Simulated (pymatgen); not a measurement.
# X-ray and neutron powder patterns of AuSb₂

AuSb₂, cubic, space group Fm3̄m (No. 225), with a = 6.656 Å. Both patterns were computed from this one structure by kinematic theory, for X-rays of 0.4959 Å and neutrons of 1 Å (nuclear scattering alone). The axis d doesn’t depend on the wavelength, so lines of the same planes stand at the same place.

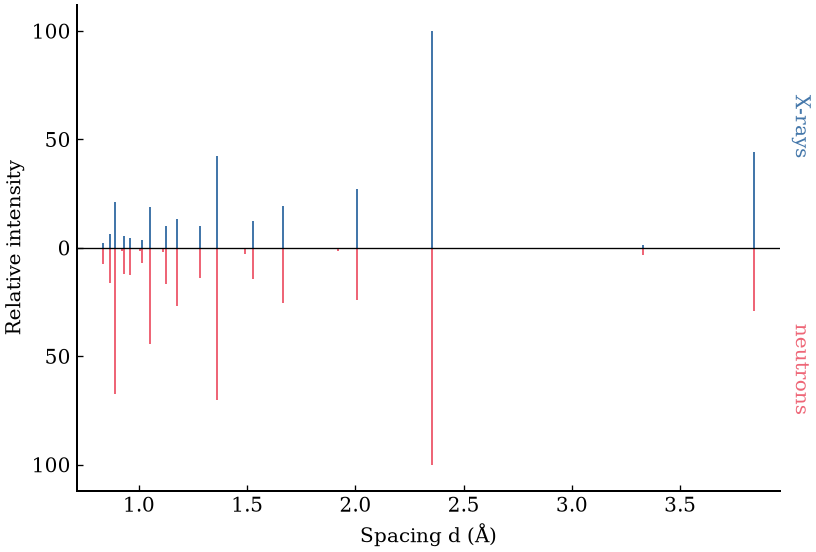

(220), at d = 2.353 Å, is the strongest line with both in the range shown. (642) goes from 21 % with X-rays to 68 % with neutrons. X-rays scatter from electrons, so Au with 79 of them outweighs Sb with 51, and the atoms' scattering falls off towards small d. Neutrons scatter from nuclei, without such a fall-off, and with scattering lengths that have nothing to do with the number of electrons: 7.6 fm for Au and 5.6 fm for Sb. Both patterns are scaled to their strongest line in the range shown; lines under about 1 % are missing.

What the underlying runs cost (pymatgen, Sb2Au), all on 1 thread of Arm Neoverse V1, shared host:

| run | wall time |
| --- | --- |
| X-ray powder pattern | 1.7 s |
| neutron powder pattern | 1.4 s |
